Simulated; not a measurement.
Single-point calculation of CH₆AlFS

CH₆AlFS, computed with RKS PBE0-D4/def2-TZVPP.

The geometry is the reactant side of a reaction. The reaction was set up to form Al1–H6 and S2–H5 and to break Al1–S2 and H5–H6 (atoms counted from 1 in the order of the input); sticks are drawn by distance alone. The geometry comes from this level: PBE0-D4/def2-TZVP.

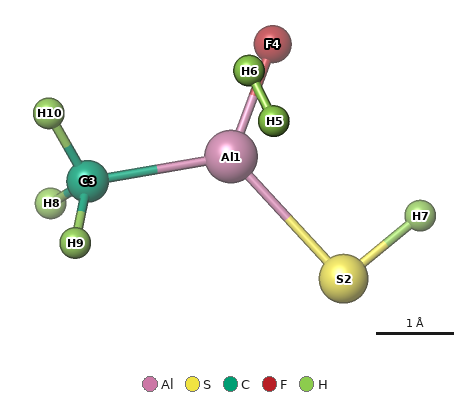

Figure 1. The input geometry (ball-and-stick view, seen at a tilt; atoms are numbered from 1 in the order of the input). Sticks mark near contacts.

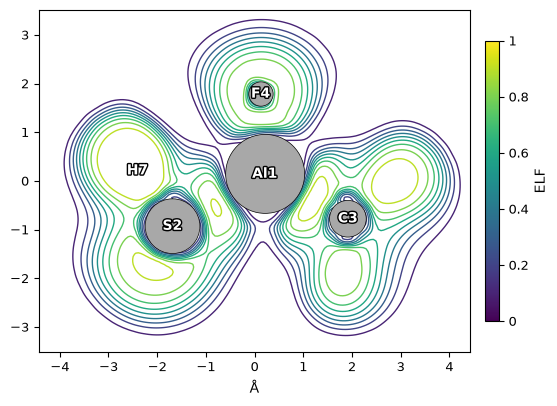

Figure 2. Electron localisation function on the plane of atoms S2, Al1 and C3. Grey discs, where drawn, cover atomic cores. Atoms in the plane: Al, S, C, F and H. Al–F (1.65 Å): the ELF peaks at about 0.90 in the valence shell of F, 0.5 Å from its nucleus, and is about 0.25 at the midpoint. C–Al (1.93 Å): the ELF peaks at about 0.95 between the atoms (a polar covalent bond). Al–S (2.18 Å): the ELF peaks at about 0.90 in the valence shell of S, 1.0 Å from its nucleus, and is about 0.90 at the midpoint. S–H (1.34 Å): the ELF climbs to about 1 towards the hydrogen, as it does in any bond to H.

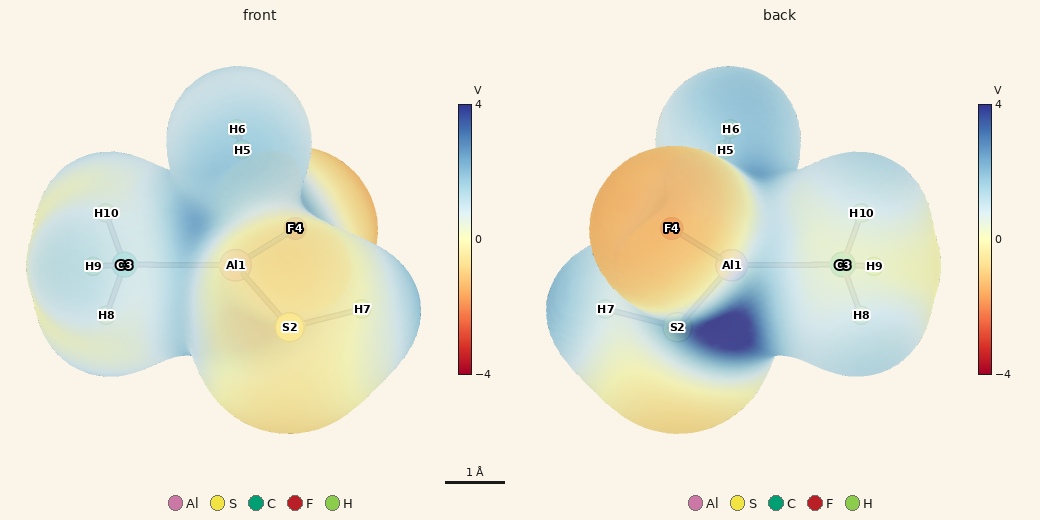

Figure 3. The molecular electrostatic potential painted on the density surface at 0.004 e/bohr³, seen at a tilt and from behind; red is negative and blue positive.

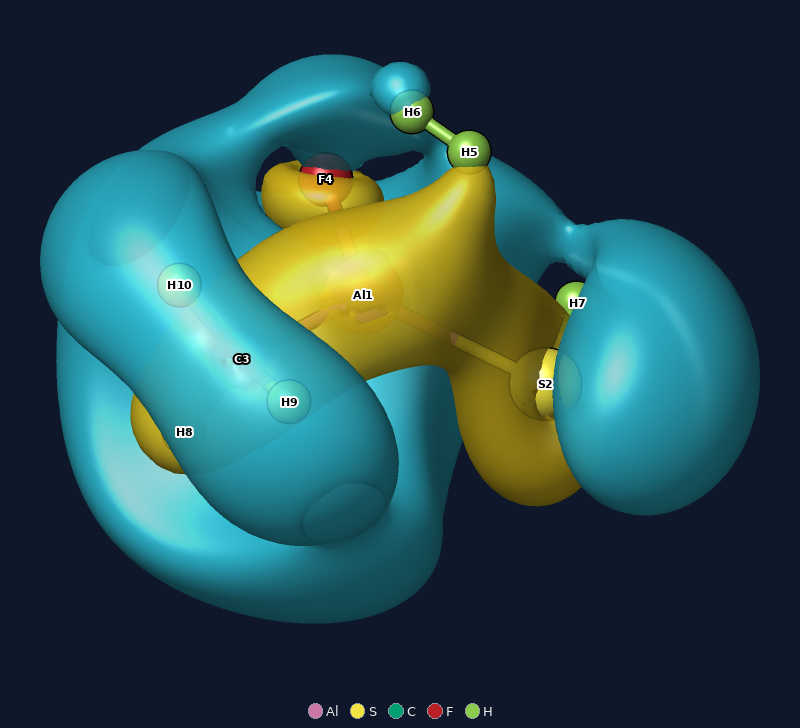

Figure 4. The LUMO at ±0.04 Å⁻³ᐟ² (yellow and cyan are the two phases), seen at a tilt. Its weight (Hirshfeld) is mainly on Al1 (55 %), S2 (15 %) and C3 (10 %). Its energy is −0.01 eV.

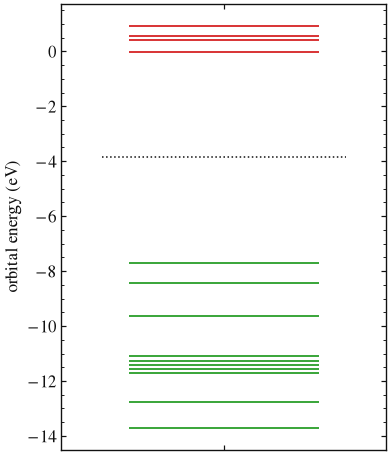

Figure 5. Orbital energies near the frontier; the dotted line parts filled from empty levels, and levels within 0.02 eV of each other stand side by side. Highest filled −7.70 eV, lowest empty −0.01 eV, 7.69 eV apart.

The input that produced these results follows, with the program's output.

The input
```yaml
crystal:
  periodic: [false, false, false]
  atoms:
    - {symbol: Al, position_ang: [0.066906, 0.509118, 0.339244]}
    - {symbol: S, position_ang: [1.549555, 1.686943, -0.748885]}
    - {symbol: C, position_ang: [-1.457096, -0.289789, -0.540867]}
    - {symbol: F, position_ang: [0.206822, 0.498505, 1.987942]}
    - {symbol: H, position_ang: [1.565173, -1.378287, 0.094563]}
    - {symbol: H, position_ang: [1.157647, -1.667952, 0.657292]}
    - {symbol: H, position_ang: [2.231222, 1.979395, 0.372619]}
    - {symbol: H, position_ang: [-2.286333, 0.421726, -0.599536]}
    - {symbol: H, position_ang: [-1.215311, -0.592205, -1.563123]}
    - {symbol: H, position_ang: [-1.818585, -1.167455, 0.000852]}
basis:
  gaussian: {orbitals: def2-TZVPP}
hamiltonian: {xc: pbe0, dispersion: d4}
output: {orbitals: {seedname: orbitals}}
```

Command:
```bash
dft run in.yaml --threads 4 --pin off --events-out ev --progress --plain --max-ram 9574MiB
```

What the program printed
```
Functional definition: PBE0
  name "PBE0"
  cite "Adamo & Barone, J. Chem. Phys. 110, 6158 (1999) doi:10.1063/1.478522"
  cite "Perdew, Burke & Ernzerhof, Phys. Rev. Lett. 77, 3865 (1996) doi:10.1103/PhysRevLett.77.3865"
  parent pbe
  parameter a = 0.25
  parameter kappa = 0.804
  parameter beta = 0.06672455060314922
  exchange = (1 - a)*pbe_x(kappa = kappa, mu = beta*pi^2/3) + a*exact_x
  correlation = pbe_c(beta = beta)
1305 factors; their error is unknown
mean field evaluation 1: about -21270.7263 eV, gradient 6.2e1 eV
mean field evaluation 2: about -21265.9575 eV, gradient 8.0e1 eV
mean field evaluation 4: about -21278.3587 eV, gradient 3.6e0 eV
mean field evaluation 8: about -21278.3873 eV, gradient 3.8e-2 eV
mean field evaluation 16: about -21278.4116 eV, gradient 1.1e-5 eV
mean field -21278.41157935 eV, -781.9672025156 hartree, gradient 1.1e-5 eV, S^2 0.000000; 0 other end points of the search recorded, 0 dependent functions left out
reference -21278.41161159 eV, -781.9672037004 hartree; 25, 25 occupied and 205, 205 virtual orbitals, 1305 factors
Total energy: -21278.56791047 eV, -781.9729475783 hartree
```

Key numbers

```csv
quantity,value
outcome,converged
total energy,−21278.5679 eV
mean-field energy,−21278.4116 eV
dispersion energy,−0.1563 eV
SCF solution under orbital rotations,stable
HOMO,−7.70 eV
LUMO,−0.01 eV
hardware,"4 threads of Arm Neoverse V2, 23 GiB of memory available, shared host"
wall time,2 s (CPU time 7.4 s)
peak memory,0.52 GiB
```
